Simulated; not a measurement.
# Relaxation around a Mg vacancy in MgAl₂C₂

A Mg vacancy in MgAl₂C₂, a crystal with space group P3̄m1: neutral, in a supercell of 89 atoms whose total spin moment was set to 2 μB. The atoms were relaxed with PBEsol.

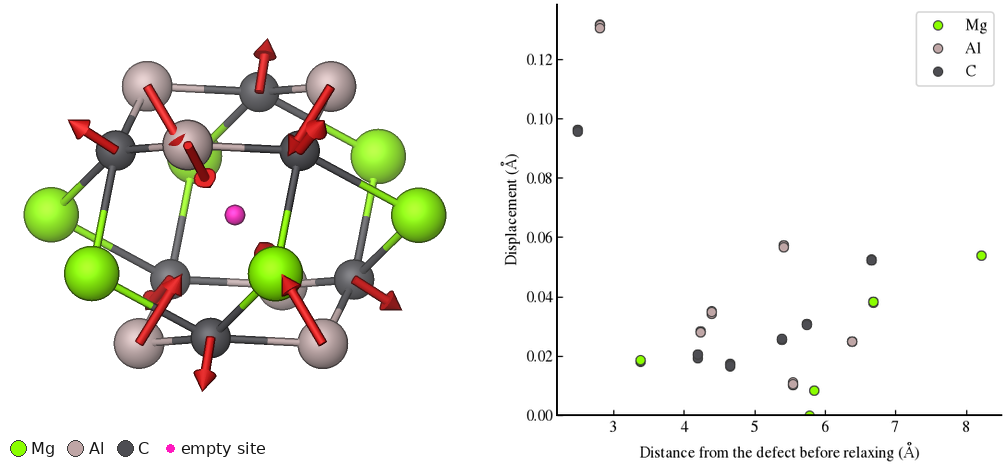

Left: the surroundings of the defect before relaxing, with arrows 11 times as long as the displacements. Right: how far each atom moves.

The nearest neighbours of the empty site are six C. Their distance from it grows from 2.49 to 2.59 Å on average. Six Al from farther out come as near as that, 2.68 Å away. The largest displacement is 0.13 Å; beyond 5.1 Å, half the shortest distance between a defect and its periodic image, no atom moves by more than 0.06 Å.

Run time: 84 s on 4 threads of Arm Neoverse V1, shared host (relaxation of atoms, PBEsol, spin-polarised, Mg17Al36C36, 89 atoms, k-mesh 1×1×1, cutoff 420 eV).
